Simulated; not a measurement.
# Dopants and impurities in SiC

Foreign atoms in SiC (P6₃mc): Ag on a Si site (Ag_Si); Pt on a Si site (Pt_Si); Li on a Si site (Li_Si); Cu on a Si site (Cu_Si); Hf on a Si site (Hf_Si); Bi on a Si site (Bi_Si). All were run with r²SCAN. Each line is the lowest formation energy of one defect, its slope the charge, its dots the transition levels. Chemical potentials are those of the pure elements.

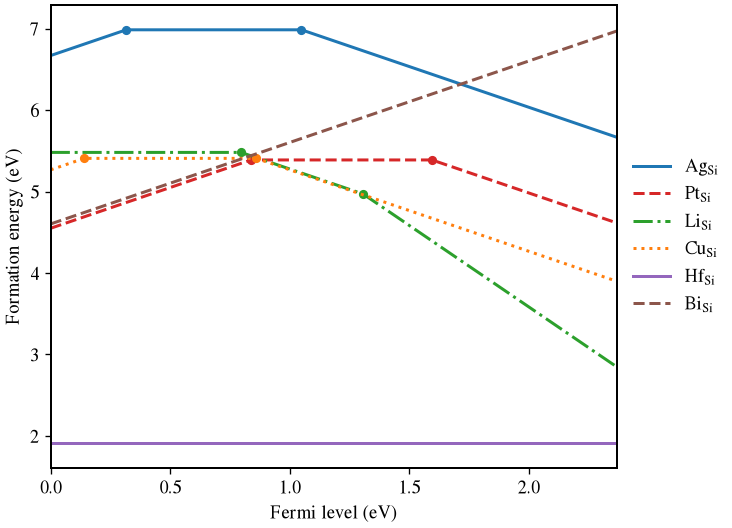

Bi_Si is a donor for every position of the Fermi level in the gap. Li_Si is an acceptor with its level in the gap, 0.80 eV above the valence edge. Ag_Si and Pt_Si can act either way, depending on the Fermi level.

```
defect  charge states  transition levels above the valence edge (eV)
 Ag_Si       +1 to −1                  +1/0 at 0.32 and 0/−1 at 1.05
 Pt_Si       +1 to −1                  +1/0 at 0.84 and 0/−1 at 1.60
 Li_Si       +1 to −2                 0/−1 at 0.80 and −1/−2 at 1.31
 Cu_Si       +1 to −1                  +1/0 at 0.14 and 0/−1 at 0.86
 Hf_Si        0 to −1                             none, 0 throughout
 Bi_Si        +1 to 0                            none, +1 throughout
```

Charged states carry finite-size corrections of up to 0.89 eV. Levels within about 0.2 eV of a band edge can't be told from shallow ones in a cell of 108 atoms. The gap is 2.37 eV in r²SCAN, as a rule still less than the measured one. Compounds of the foreign elements can set lower chemical potentials, which raises each defect's energy by an amount of its own and leaves its levels alone; so compare slopes and levels rather than heights.

Values given without a source come from calculations.

Wall times in the study that this comes from, which may hold more runs than are used here, on shared hosts:

| run | level | formula | atoms | charge | k-mesh | cutoff | hardware | runs | wall time |
| --- | --- | --- | --- | --- | --- | --- | --- | --- | --- |
| relaxation of atoms | r2SCAN | Si53AgC54 | 108 | -1 to +1 | 1×1×1 | 500 eV | 8 threads of Arm Neoverse V2 | 2 | 2.2 to 2.3 min each |
| relaxation of atoms | r2SCAN, spin-polarised | Si53AgC54 | 108 | -1 to +1 | 1×1×1 | 500 eV | 8 threads of Arm Neoverse V2 | 3 | 3.2 to 4.1 min each |
| relaxation of atoms and bands | r2SCAN | SiC | 12 | 0 | 3×3×1 | 500 eV | 8 threads of Arm Neoverse V2 | 1 | 29 s |
| SCF, from a saved state | r2SCAN | Si53AgC54 | 108 | -1 to +1 | 2×2×2 | 500 eV | 8 threads of Arm Neoverse V2 | 2 | 1.8 min each |
| SCF, from a saved state | r2SCAN, spin-polarised | Si53AgC54 | 108 | 0 | 2×2×2 | 500 eV | 8 threads of Arm Neoverse V2 | 4 | 3.5 to 4.9 min each |
| SCF and fields at the nuclei, from a saved state | r2SCAN, spin-polarised | Si53AgC54 | 108 | -1 to +1 | 2×2×2 | 500 eV | 8 threads of Arm Neoverse V2 | 3 | 3.8 to 4.1 min each |
| SCF and bands | r2SCAN | SiC | 12 | 0 | 6×6×2 | 500 eV | 8 threads of Arm Neoverse V2 | 1 | 29 s |
| place-levels (post-processing) | r2SCAN | Si53AgC54 | 108 | 0 | – | – | 8 threads of Arm Neoverse V2 | 1 | 0.72 s |
| relaxation of atoms | r2SCAN, spin-polarised | various | 108 | -2 to +1 | 1×1×1 | 500 eV | 4 threads of Arm Neoverse V1 | 12 | 7.6 to 12 min each |
| relaxation of atoms | r2SCAN | various | 108 | -1 to +1 | 1×1×1 | 500 eV | 4 threads of Arm Neoverse V1 | 6 | 3 to 5.1 min each |
| relaxation of atoms and bands | r2SCAN | SiC | 12 | 0 | 3×3×1 | 500 eV | 4 threads of Arm Neoverse V1 | 4 | 65 to 72 s each |
| SCF and fields at the nuclei, from a saved state | r2SCAN, spin-polarised | various | 108 | -2 to +1 | 2×2×2 | 500 eV | 4 threads of Arm Neoverse V1 | 12 | 8.2 to 14 min each |
| SCF, from a saved state | r2SCAN | various | 108 | -1 to +1 | 2×2×2 | 500 eV | 4 threads of Arm Neoverse V1 | 10 | 3.6 to 4.8 min each |
| SCF and bands | r2SCAN | SiC | 12 | 0 | 6×6×2 | 500 eV | 4 threads of Arm Neoverse V1 | 4 | 66 to 75 s each |
| place-levels (post-processing) | r2SCAN | various | 108 | 0 | – | – | 4 threads of Arm Neoverse V1 | 4 | 0.52 to 1.1 s each |
| SCF, from a saved state | r2SCAN, spin-polarised | LiSi53C54; Si53BiC54 | 108 | 0 | 2×2×2 | 500 eV | 4 threads of Arm Neoverse V1 | 8 | 7.9 to 45 min each |
| relaxation of atoms | r2SCAN | CuSi53C54 | 108 | -1 to +1 | 1×1×1 | 500 eV | 4 threads of Arm Neoverse V2 | 2 | 4.6 to 10 min each |
| relaxation of atoms | r2SCAN, spin-polarised | CuSi53C54 | 108 | -1 to +1 | 1×1×1 | 500 eV | 4 threads of Arm Neoverse V2 | 3 | 8.4 to 8.6 min each |
| relaxation of atoms and bands | r2SCAN | SiC | 12 | 0 | 3×3×1 | 500 eV | 4 threads of Arm Neoverse V2 | 1 | 58 s |
| SCF, from a saved state | r2SCAN | CuSi53C54 | 108 | -1 to +1 | 2×2×2 | 500 eV | 4 threads of Arm Neoverse V2 | 2 | 4 to 4.6 min each |
| SCF, from a saved state | r2SCAN, spin-polarised | CuSi53C54 | 108 | 0 | 2×2×2 | 500 eV | 4 threads of Arm Neoverse V2 | 4 | 12 to 16 min each |
| SCF and fields at the nuclei, from a saved state | r2SCAN, spin-polarised | CuSi53C54 | 108 | -1 to +1 | 2×2×2 | 500 eV | 4 threads of Arm Neoverse V2 | 3 | 9.3 to 11 min each |
| SCF and bands | r2SCAN | SiC | 12 | 0 | 6×6×2 | 500 eV | 4 threads of Arm Neoverse V2 | 1 | 68 s |
| place-levels (post-processing) | r2SCAN | CuSi53C54 | 108 | 0 | – | – | 4 threads of Arm Neoverse V2 | 1 | 0.81 s |

Each time is that of one step. Some steps read the files of earlier runs, which need not all be listed here.
